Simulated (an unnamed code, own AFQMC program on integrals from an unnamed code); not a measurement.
# MoNH₃ (septet): AFQMC on the coupled-cluster ladder at scale of all distances = 1.000, def2-SVP, part 2 of 2

unnamed code, Gaussian basis, and an in-house AFQMC program on its integrals; all values are calculated; def2-SVP, frozen cores. The steps go on from the part before.

## (8) wB97M-V (unrestricted)

The input, in.yaml:

```yaml
crystal:
  periodic: [false, false, false]
  atoms:
    - {symbol: Mo, position_ang: [-0.402987, 0.001237, -0.000278]}
    - {symbol: N, position_ang: [2.203913, -0.006764, 0.001519]}
    - {symbol: H, position_ang: [2.574315, -0.951071, 0.006708]}
    - {symbol: H, position_ang: [2.578112, 0.467943, 0.816116]}
    - {symbol: H, position_ang: [2.579212, 0.459398, -0.817494]}
basis:
  gaussian: {orbitals: def2-SVP}
magnetization: {spin_polarized: true, initial_magnetization: 6}
hamiltonian: {xc: {name: wB97M-V}}
output: {orbitals: {seedname: orbitals}}
```

The run is started by

```sh
> dft run in.yaml --threads 1 --pin off --events-out ev --progress --plain --max-ram 8192MiB --backend cpu
```

Standard output:

```text
Functional definition: wB97M-V
  name "wB97M-V"
  cite "Mardirossian & Head-Gordon, J. Chem. Phys. 144, 214110 (2016) doi:10.1063/1.4952647"
  cite "Becke, J. Chem. Phys. 107, 8554 (1997) doi:10.1063/1.475007"
  cite "Vydrov & Van Voorhis, J. Chem. Phys. 133, 244103 (2010) doi:10.1063/1.3521275"
  # Of w^i u^j: cxij and so on, Table III.
  parameter omega = 0.3/bohr
  parameter cx = 0.15
  parameter cx01 = 1.007
  parameter cx10 = 0.259
  parameter css00 = 0.443
  parameter css04 = -1.437
  parameter css10 = -4.535
  parameter css20 = -3.390
  parameter css43 = 4.278
  parameter cos00 = 1.000
  parameter cos10 = 1.358
  parameter cos20 = 2.924
  parameter cos21 = -8.812
  parameter cos60 = -1.390
  parameter cos61 = 9.142
  parameter b = 6.0
  parameter c = 0.01
  gx(w, u) = 1 - cx + cx01*u + cx10*w
  gss(w, u) = css00 + css04*u^4 + css10*w + css20*w^2 + css43*w^4*u^3
  gos(w, u) = cos00 + cos10*w + (cos20 + cos21*u)*w^2 + (cos60 + cos61*u)*w^6
  exchange = spin_sum(e_x_unif_sr(omega)*gx(b97_w, b97_u_x)) + cx*exact_x_sr(omega) + exact_x_lr(omega)
  correlation = spin_sum(e_c_pw_mod_same_spin*gss(b97_w, b97_u_same))
      + integral(e_c_pw_mod_opposite_spin*gos(b97_w_opposite, b97_u_opposite)) + vv10(b, c)
629 factors; integrals over basis functions are off by at most 1.0e-3 eV
170 factors; integrals over basis functions are off by at most 6.9e-5 eV
mean field evaluation 1: about -3383.7423 eV, gradient 2.6e1 eV
mean field evaluation 2: about -3385.2231 eV, gradient 2.2e1 eV
mean field evaluation 4: about -3387.2173 eV, gradient 9.2e-1 eV
mean field evaluation 8: about -3387.3132 eV, gradient 1.2e-1 eV
mean field evaluation 16: about -3387.3140 eV, gradient 2.0e-3 eV
mean field -3387.31398150 eV, -124.4814928164 hartree, gradient 5.9e-5 eV, S^2 12.001186; 0 other end points of the search recorded, 0 dependent functions left out
reference -3387.31402659 eV, -124.4814944732 hartree; 15, 9 occupied and 45, 51 virtual orbitals, 629 factors
Total energy: -3387.31402659 eV, -124.4814944732 hartree
```

It took 9 s on 1 thread of AMD EPYC 7R13 (Zen 3), shared host; peak memory 0.73 GiB.

From the report: ⟨S²⟩ of the determinant 12.001 (pure septet: 12.00).

## (9) B2PLYP (unrestricted)

Edit in.yaml of step 8 so:

```diff
@@ -11,3 +11,3 @@
 magnetization: {spin_polarized: true, initial_magnetization: 6}
-hamiltonian: {xc: {name: wB97M-V}}
-output: {orbitals: {seedname: orbitals}}
+hamiltonian: {xc: {name: B2PLYP}}
+correlation: {electrons: outside_noble_gas}
```

Launched as before.

Standard output:

```text
Functional definition: B2PLYP
  name "B2PLYP"
  cite "Grimme, J. Chem. Phys. 124, 034108 (2006) doi:10.1063/1.2148954"
  cite "Becke, Phys. Rev. A 38, 3098 (1988) doi:10.1103/PhysRevA.38.3098"
  cite "Lee, Yang & Parr, Phys. Rev. B 37, 785 (1988) doi:10.1103/PhysRevB.37.785"
  parameter a = 0.53
  parameter c = 0.27
  exchange = (1 - a)*b88_x + a*exact_x
  correlation = (1 - c)*lyp_c + c*(mp2_os + mp2_ss)
629 factors; integrals over basis functions are off by at most 1.0e-3 eV
mean field evaluation 1: about -3378.2050 eV, gradient 2.6e1 eV
mean field evaluation 2: about -3378.2493 eV, gradient 2.6e1 eV
mean field evaluation 4: about -3381.5976 eV, gradient 2.1e0 eV
mean field evaluation 8: about -3381.6541 eV, gradient 1.0e-1 eV
mean field evaluation 16: about -3381.6543 eV, gradient 1.3e-4 eV
mean field -3381.65427167 eV, -124.2735023163 hartree, gradient 1.3e-6 eV, S^2 12.001129; 0 other end points of the search recorded, 0 dependent functions left out
5 core orbitals not correlated: weight in the atoms' cores, before any rotation towards them, 1.000 or more for the frozen orbitals, at most 0.000 for the correlated occupied ones
reference -3381.65441156 eV, -124.2735074571 hartree; 10, 4 occupied and 45, 51 virtual orbitals, 629 factors
second order -8.15236686 eV of doubles, -0.00000000 eV of singles
Total energy: -3383.85555061 eV, -124.3543978252 hartree
```

It took 2.2 s on 1 thread of AMD EPYC 7R13 (Zen 3), shared host; peak memory 1.6 GiB.

From the report: ⟨S²⟩ of the determinant 12.001 (pure septet: 12.00).

## (10) Phaseless AFQMC, CISD trial on UHF

It reads the integrals that the CCSD(T) run on this determinant wrote.

The run is started by

```sh
> afqmc ham --method phaseless --trial cisd --walkers 4000 --populations 20 --least-time 60 --time-step 0.005 --steps-per-block 50 --equilibration-blocks 40 --max-blocks 4000 --target-error 0.00022 --factor-cut 1e-05 --start spin_pure --seed 8760 --release-times 0.24,0.6,1.2,1.8,2.6 --release-step 0.04 --release-every 3 --taylor-order 6
```

Standard output:

```text
orbitals 55  electrons 10 4  factors 460 of 629
reference energy -123.70126629 Eh
CCSD correlation -0.26918056 Eh in 11 cycles, weight of the determinant in the CISD state 0.9051
energy of the start -123.970447 Eh
 block  time / (1/Eh)  mean weight  energy / Eh
     1     0.250  0.9997  -123.967398
     2     0.500  1.0000  -123.969800
     3     0.750  0.9998  -123.972363
     4     1.000  1.0001  -123.974230
     5     1.250  1.0001  -123.975092
     6     1.500  1.0001  -123.974950
     7     1.750  1.0001  -123.975502
     8     2.000  0.9998  -123.976443
     9     2.250  0.9999  -123.975502
    10     2.500  0.9998  -123.975813
    11     2.750  1.0000  -123.976084
    13     3.250  1.0001  -123.977313
    15     3.750  0.9996  -123.976412
    17     4.250  0.9999  -123.976124
    19     4.750  1.0001  -123.976619
    21     5.250  0.9998  -123.976433
    23     5.750  0.9997  -123.976974
    25     6.250  1.0002  -123.977370
    27     6.750  0.9999  -123.976658
    29     7.250  1.0000  -123.976177
    31     7.750  0.9999  -123.976739
    33     8.250  0.9999  -123.976087
    35     8.750  1.0003  -123.978014
    37     9.250  1.0001  -123.976941
    39     9.750  1.0003  -123.976071
    41    10.250  1.0000  -123.976720
    43    10.750  1.0005  -123.977683
    45    11.250  1.0002  -123.977274
    47    11.750  1.0002  -123.976352
    49    12.250  1.0000  -123.976485
    51    12.750  1.0001  -123.976227
    53    13.250  1.0001  -123.975508
    55    13.750  0.9998  -123.976909
    57    14.250  1.0000  -123.976589
    59    14.750  1.0001  -123.976653
    61    15.250  0.9997  -123.977296
    63    15.750  0.9999  -123.976858
    65    16.250  1.0002  -123.976800
    67    16.750  1.0003  -123.976190
    69    17.250  0.9997  -123.976887
    71    17.750  0.9999  -123.976735
    73    18.250  0.9998  -123.976959
    75    18.750  1.0001  -123.976458
    77    19.250  0.9997  -123.976613
    79    19.750  1.0000  -123.976177
    81    20.250  0.9998  -123.976806
    83    20.750  0.9998  -123.976316
    85    21.250  0.9996  -123.976098
    87    21.750  1.0002  -123.977099
    89    22.250  0.9998  -123.977113
error from the spread of 20 populations
released: time / (1/Eh)  energy / Eh  error  mean overlap
  0.24  -123.976661  0.000130  1.0000
  0.60  -123.977455  0.000847  1.0003
  1.20  -123.977027  0.000126  0.9902
  1.80  -123.976885  0.000137  0.9942
  2.60  -123.976986  0.000170  0.9900
energy -123.976647 +/- 0.000143 Eh
```

Energy -3373.5764 ± 0.0039 eV. Caveats: constraint bias not in the error.

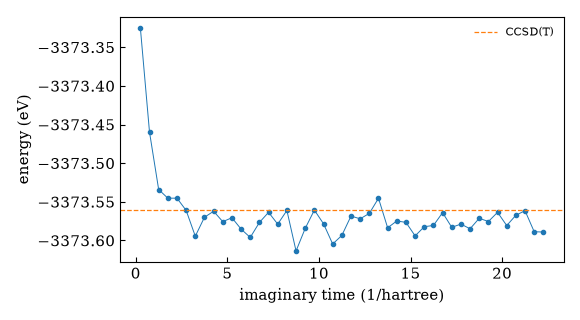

Block energies along the walk.

## (11) Phaseless AFQMC, single-determinant trial on UHF

It reads the integrals that the CCSD(T) run on this determinant wrote.

The run is started by

```sh
> afqmc ham --method phaseless --trial hf --walkers 4000 --populations 20 --least-time 40 --time-step 0.005 --steps-per-block 20 --equilibration-blocks 160 --max-blocks 4000 --target-error 0.0011 --factor-cut 1e-05 --start spin_pure --seed 8530 --taylor-order 6
```

Standard output:

```text
orbitals 55  electrons 10 4  factors 460 of 629
reference energy -123.70126629 Eh
CCSD correlation -0.26918056 Eh in 11 cycles, weight of the determinant in the CISD state 0.9051
energy of the start -123.701273 Eh
 block  time / (1/Eh)  mean weight  energy / Eh
     1     0.100  1.0012  -123.776340
     2     0.200  1.0014  -123.829356
     3     0.300  1.0016  -123.863532
     4     0.400  1.0018  -123.890740
     5     0.500  1.0018  -123.911227
     6     0.600  1.0012  -123.925839
     7     0.700  1.0011  -123.933754
     8     0.800  1.0007  -123.937485
     9     0.900  1.0010  -123.945627
    10     1.000  1.0005  -123.949506
    13     1.300  1.0006  -123.961484
    19     1.900  0.9996  -123.971482
    25     2.500  1.0000  -123.977944
    31     3.100  1.0001  -123.975317
    37     3.700  0.9996  -123.977338
    43     4.300  0.9998  -123.978260
    49     4.900  0.9998  -123.972639
    55     5.500  1.0001  -123.976341
    61     6.100  1.0003  -123.973289
    67     6.700  0.9997  -123.970854
    73     7.300  0.9999  -123.977568
    79     7.900  0.9994  -123.975594
    85     8.500  0.9999  -123.974207
    91     9.100  0.9997  -123.975622
    97     9.700  0.9998  -123.968382
   103    10.300  0.9998  -123.976906
   109    10.900  0.9997  -123.973968
   115    11.500  1.0001  -123.974106
   121    12.100  0.9998  -123.971674
   127    12.700  0.9994  -123.980150
   133    13.300  1.0004  -123.972806
   139    13.900  1.0003  -123.979339
   145    14.500  0.9999  -123.975239
   151    15.100  0.9999  -123.976344
   157    15.700  1.0005  -123.970867
   163    16.300  1.0005  -123.977182
   169    16.900  0.9998  -123.977038
   175    17.500  1.0001  -123.979507
   181    18.100  1.0003  -123.976385
   187    18.700  0.9996  -123.972205
   193    19.300  0.9998  -123.974364
   199    19.900  0.9996  -123.981440
   205    20.500  0.9997  -123.976118
   211    21.100  0.9999  -123.978413
   217    21.700  1.0002  -123.974567
   223    22.300  0.9999  -123.974984
   229    22.900  1.0006  -123.978385
   235    23.500  1.0001  -123.978657
   241    24.100  1.0001  -123.976681
   247    24.700  1.0001  -123.973592
   253    25.300  1.0000  -123.974084
   259    25.900  0.9997  -123.975635
   265    26.500  0.9999  -123.979513
error from the spread of 20 populations
energy -123.976103 +/- 0.001073 Eh
```

Energy -3373.5616 ± 0.0292 eV. Caveats: constraint bias not in the error.

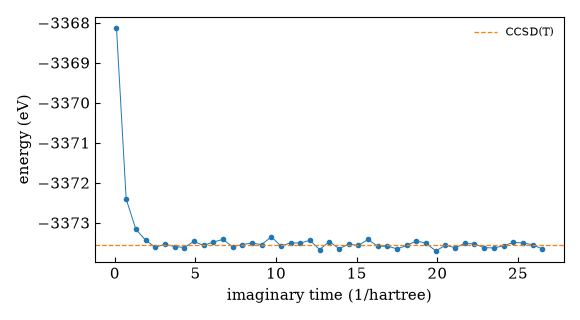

Block energies along the walk.

## (12) Free-projection AFQMC, CISD trial on UHF

It reads the integrals that the CCSD(T) run on this determinant wrote.

The run is started by

```sh
> afqmc ham --method free --trial cisd --walkers 4000 --time-step 0.03 --max-blocks 4000 --target-error 0.00044 --factor-cut 1e-05 --seed 5499 --times 0,0.21,0.42,0.81,1.2,1.8,2.4,3 --taylor-order 8
```

Standard output:

```text
orbitals 55  electrons 10 4  factors 460 of 629
reference energy -123.70126629 Eh
CCSD correlation -0.26918056 Eh in 11 cycles, weight of the determinant in the CISD state 0.9051
repeat  energy at the last time / Eh  error
    10  -123.976986  0.000130
    20  -123.976884  0.000131
    30  -123.976959  0.000116
time / (1/Eh)  energy / Eh  error  mean overlap
  0.00  -123.970512  0.000038  1.1050
  0.21  -123.974058  0.000039  1.1050
  0.42  -123.975310  0.000050  1.1069
  0.81  -123.976255  0.000040  1.1071
  1.20  -123.976733  0.000060  1.1033
  1.80  -123.976885  0.000074  1.1045
  2.40  -123.977033  0.000101  1.0965
  3.00  -123.976938  0.000114  1.1002
energy -123.976938 +/- 0.000114 Eh
```

Hardware: 1 × NVIDIA H100 80GB HBM3 with 2 threads of AMD EPYC 7R13 (Zen 3), shared host.

Energy -3373.5843 ± 0.0031 eV. Caveats: remainder of the start not in the error.

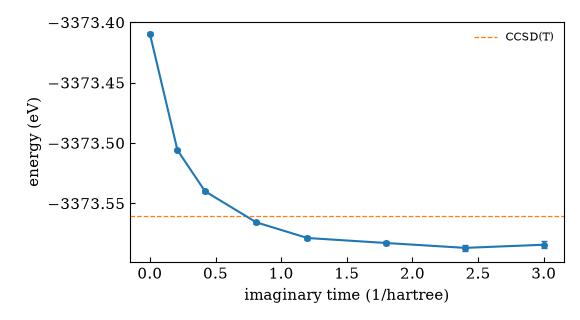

Energy against projection time, with error bars.

## (13) All levels side by side

On the UHF determinant, counted from CCSDT(Q) (a yardstick, not exact):

| level | energy (eV) | from CCSDT(Q) (kcal/mol) | statistical error (kcal/mol) |
| --- | --- | --- | --- |
| HF | -3366.0829 | +172.99 |  |
| MP2 | -3372.7996 | +18.10 |  |
| CCSD | -3373.4077 | +4.07 |  |
| CCSD(T) | -3373.5608 | +0.54 |  |
| CCSDT(Q) | -3373.5844 | 0.00 |  |
| Phaseless AFQMC, CISD trial, step 0.005, 4000 walkers | -3373.5764 | +0.18 | 0.09 |
| Phaseless AFQMC, single-determinant trial, step 0.005, 4000 walkers | -3373.5616 | +0.52 | 0.67 |
| Free-projection AFQMC, CISD trial, step 0.03, 4000 walkers | -3373.5843 | 0.00 | 0.07 |

The functionals' totals stand on their own zeros and serve differences with other points: PBE -3389.230 eV; r2SCAN -3391.089 eV; PBE0 -3388.868 eV; B3LYP -3391.242 eV; wB97M-V -3387.314 eV; B2PLYP -3383.856 eV.

## (14) What came out

The summary covers parts 1 to 2.

| quantity | value |
| --- | --- |
| CCSD(T) on UHF from CCSDT(Q) | +0.54 kcal/mol |
| Phaseless AFQMC, CISD trial on UHF from CCSDT(Q) | +0.18 ± 0.09 kcal/mol |
| Phaseless AFQMC, single-determinant trial on UHF from CCSDT(Q) | +0.52 ± 0.67 kcal/mol |
| Free-projection AFQMC, CISD trial on UHF from CCSDT(Q) | 0.00 ± 0.07 kcal/mol |

What this shows: On UHF the phaseless walk with the CISD trial lies +0.18 kcal/mol from CCSDT(Q), within three error bars. Free projection has no constraint; at the last time it gives 0.00 ± 0.07 kcal/mol, and from a start that isn't spin pure other spins can mix in. Error bars are statistical and leave out the constraint, the time step and what remains of the start. Mo carries a core potential, and spin-orbit coupling is left out.
